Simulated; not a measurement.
# AlN: single-point calculation

The run: single-point calculation of AlN (F-43m, 2 atoms in the cell). Method and program: DFT, PBE, dispersion d3bjatm, plane waves, PAW, no spin polarisation.

The structure derives from a Materials Project entry. Figures and captions count atoms from 1; the log counts them from 0 in places.

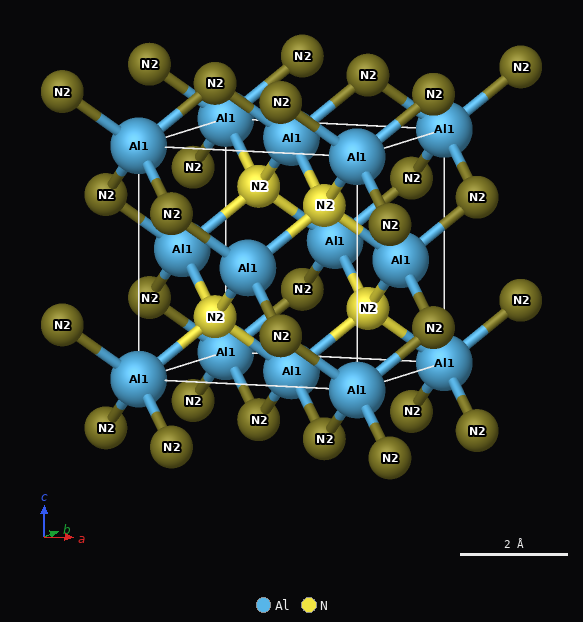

Fig. 1: The input geometry (ball-and-stick view of the cell 4 times as large as that of the calculation, set on its symmetry axes, seen slightly off an axis; neighbours outside the cell are drawn fainter; atoms are numbered from 1 in the order of the input). Near neighbours in the crystal (not all of them lie inside the picture): Al has 4 N at 1.92 Å; N has 4 Al at 1.92 Å.

### Input file
```yaml
crystal:
  lattice:
    - [0.0, 2.2161675774, 2.2161675774]
    - [2.2161675774, 0.0, 2.2161675774]
    - [2.2161675774, 2.2161675774, 0.0]
  atoms:
    - { symbol: Al, position: [0.0, 0.0, 0.0] }
    - { symbol: "N", position: [0.75, 0.75, 0.75] }
basis:
  ecutwfc: 420
kpoints:
  mp_grid: { grid: [10, 10, 10] }
hamiltonian:
  xc: pbe
  dispersion: d3bjatm
scf:
  occupations: { method: fixed }
output:
  forces: true
  eigenvalues: true
  stress: true
```

Command:
```bash
dft run input.yaml --threads 1 --pin off --max-ram 3072MiB --backend cpu --events-out ev --progress --plain --runs-dir out
```

### What the program printed
```
Engine: dft, x86_64-unknown-linux-gnu
Pseudopotentials: kind: paw
Pseudopotential: Al, paw, valence charge 3, recommended cutoff 420 eV (normal), Al.paw
Pseudopotential: N, paw, valence charge 5, recommended cutoff 420 eV (normal), N.paw
Functional definition: PBE
  parameter kappa = 0.804
  parameter beta = 0.06672455060314922
  exchange = pbe_x(kappa = kappa, mu = beta*pi^2/3)
  correlation = pbe_c(beta = beta)
Crystal: 2 atoms, lattice volume = 21.769 Å³
Basis set: ecut = 420 eV, 411 PW (Γ), exchange–correlation on 48×48×48 points (8 copies of the dense FFT grid, shifted against one another)
Bands: 8, of which v1, the nominal top of the filled ones, is band 4 counted from 1 (3 counted from 0)
Symmetry: 24 space group operations
Space group: F-43m (ITA 216), of the structure as read, at distance tolerance 2.8e-5 Å
k-points: 47 of 1000 (time reversal used)
Non-local potential: Al, projectors of the file, l = 0: 2, l = 1: 2, l = 2: 1
Non-local potential: N, projectors of the file, l = 0: 2, l = 1: 2, l = 2: 1
PAW form: soft (Blöchl's): semilocal exchange-correlation on the pseudo side does not see the compensation charge
PAW one-centre angular grid: Al, 110 points (default); XC on 64 Gauss nodes
PAW one-centre angular grid: N, 110 points (default); XC on 64 Gauss nodes
Initial density: superposition of atomic densities (neutral atoms: chi_scale 0, normalization atom), corrected by the library's trained network
Initial wavefunctions: pseudopotential atomic-orbital guess
Functional: x = pbe(κ = 0.804, μ = 0.2195149727645171), c = pbe(β = 0.06672455060314922)
SCF iter   1: F=—  HF=-924.689643 eV  |F-HF|=—  |Δ(HF+E_count)|=         —  Δρ=6.83e-4  dr2=3.75e-5  ethr=1.77e-3  ⟨swp⟩=4.7  Hψ=2496  notcnv=0  defer=11
preconditioner: auto → none  [insulator: Δε(μ)=3.302 eV  Ē_g=14.981 eV  n_scr=0 (ndim 8)  ℏωp=22.5 eV  f_vac=0.000  ε∞_Penn≈3.3]
SCF iter   2: F=—  HF=-924.689790 eV  |F-HF|=—  |Δ(HF+E_count)|=   1.47e-4  Δρ=3.28e-4  dr2=8.27e-6  ethr=4.69e-7  ⟨swp⟩=2.0  Hψ=1036  notcnv=0  defer=92
SCF iter   3: F=—  HF=-924.689825 eV  |F-HF|=—  |Δ(HF+E_count)|=   3.54e-5  Δρ=1.61e-4  dr2=4.24e-6  ethr=1.03e-7  ⟨swp⟩=2.0  Hψ=564  notcnv=0  defer=92
iter 4 did not close the SCF: its close was put off for the readings that it lacked (scf_convergence_deferred on its scf_iter line)
SCF iter   4: F=-924.689825 eV  HF=-924.689825 eV  |F-HF|=9.70e-8  |Δ(HF+E_count)|=   1.42e-8  Δρ=1.79e-5  dr2=2.31e-8  ethr=5.30e-8  ⟨swp⟩=2.5  Hψ=543  notcnv=0  defer=92
iter 5 did not close the SCF: its close was put off for the readings that it lacked (scf_convergence_deferred on its scf_iter line)
SCF iter   5: F=-924.689825 eV  HF=-924.689825 eV  |F-HF|=1.70e-9  |Δ(HF+E_count)|=   1.00e-7  Δρ=3.37e-6  dr2=1.08e-9  ethr=2.88e-10  ⟨swp⟩=2.3  Hψ=547  notcnv=0  defer=92
SCF iter   6: F=-924.689825 eV  HF=-924.689825 eV  |F-HF|=1.82e-11  |Δ(HF+E_count)|=   1.97e-9  Δρ=3.10e-7  dr2=7.87e-12  ethr=1.35e-11  ⟨swp⟩=3.7  Hψ=1938  notcnv=0
SCF 1 converged in 6 iterations: F = -924.689825 eV  dr2 = 7.87e-12
  greatest PAW one-centre occupation: 0.786 electrons in one spin orbital (limit 2), on the N atom at site 1 (counted from 0), in its partial waves of l = 0
```

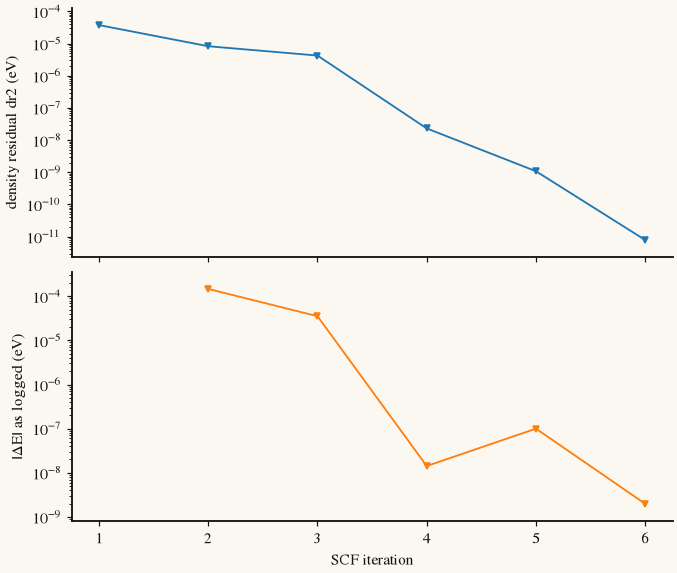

Fig. 2: Convergence of the self-consistent field: density residual dr2 and size of the energy change against the SCF iteration. The residual falls at every step.

```
SCF converged after 6 iterations
Free energy (F): -924.689825 eV
Harris-Foulkes:  -924.689825 eV  (|F-HF|=1.82e-11)
Internal energy: -924.689825 eV  (E = F + TS)
E sigma→0 (E₀):  -924.689825 eV
Fermi energy:    6.520680 eV
--- Per-component energies (eV) ---
  E_band       = 12.409096
  E_kinetic    = 157.593093
  E_local      = -226.810557  (includes V_loc(G=0)·N_el)
  E_nonlocal   = 55.130833
  E_hartree    = 78.370965
  E_xc         = -101.291763
  E_vxc        = -107.253571  (∫ρ·V_xc dr)
  E_paw        = -594.901290  (= ΣΔE_a)
  E_vpaw       = -22.992734  (= ΣTr[D̂ρ^β])
  E_aug_tail   = 0.000097  (compensation charges beyond the density's cutoff)
  E_ewald      = -292.297505
  E_disp       = -0.483698  (pairwise vdW)
  E_smearing   = -0.000000  (= −TS)
  E_closure    = 0.000000  (closes the sum)
  Σ components = -924.689825   (vs F -924.689825, Δ=0.00e0)
--- Forces (eV/Å), atoms counted from 1 ---
  atom   1  Al    -0.00000000     0.00000000    -0.00000000
  atom   2  N      0.00000000    -0.00000000     0.00000000
  max |Σ_I F_I| component: 2.31e-16 eV/Å
--- Stress (GPa, compression-positive) ---
       -7.103894       0.000000      -0.000000
        0.000000      -7.103894       0.000000
       -0.000000       0.000000      -7.103894
  P = ⅓ Tr σ = -7.1039 GPa (-71.039 kbar)
--- Band table (eV; the first three rows and the last of 47) ---
  k-point 0: bands = ["-8.1992", "6.5207", "6.5207", "6.5207", "10.3255", "18.6734", "18.6734", "18.6734"]
  k-point 1: bands = ["-8.0605", "5.7089", "6.4697", "6.4697", "11.0000", "18.2851", "18.8003", "18.8004"]
  k-point 2: bands = ["-7.6669", "4.1434", "6.3427", "6.3427", "12.1278", "17.4948", "18.7564", "18.7564"]
  k-point 46: bands = ["-5.6431", "2.5433", "3.5343", "3.9975", "12.1444", "17.0552", "18.4682", "18.6211"]
```

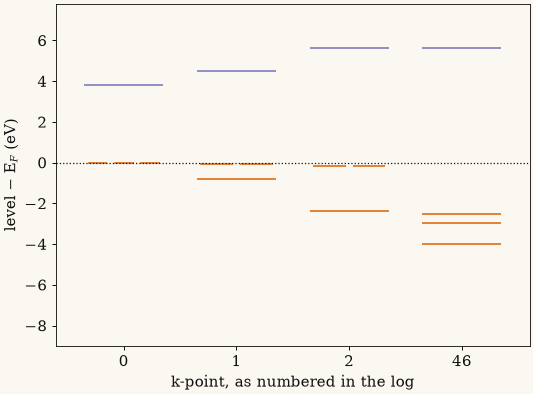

Fig. 3: Kohn–Sham levels near the Fermi level (dotted) at the few k-points that the log prints; levels within 0.02 eV of each other stand side by side. Among these points the highest filled and lowest empty levels are 3.80 eV apart; the gap on the full mesh, 3.30 eV, has an edge at a point that isn't printed.

### Key numbers

| quantity | value |
| --- | --- |
| outcome | converged |
| space group (tolerance 0.01 Å) | F-43m (216) |
| electrons treated | 8 |
| free energy | −924.6898 eV |
| Fermi energy | 6.521 eV |
| gap on the k-point mesh | 3.30 eV |
| pressure | −7.10 GPa |
| largest force (length of the vector) | under 0.001 eV/Å |
| hardware | 1 thread of AMD EPYC (Zen 5), 32 GiB of memory available, shared host |
| wall time | 0.68 s |
| peak memory | 0.32 GiB |

### Remarks

Settings chosen away from the usual ones: hamiltonian.dispersion set to d3bjatm. The cell is under a tension of 7.1 GPa at this level, so it is not at its equilibrium volume.
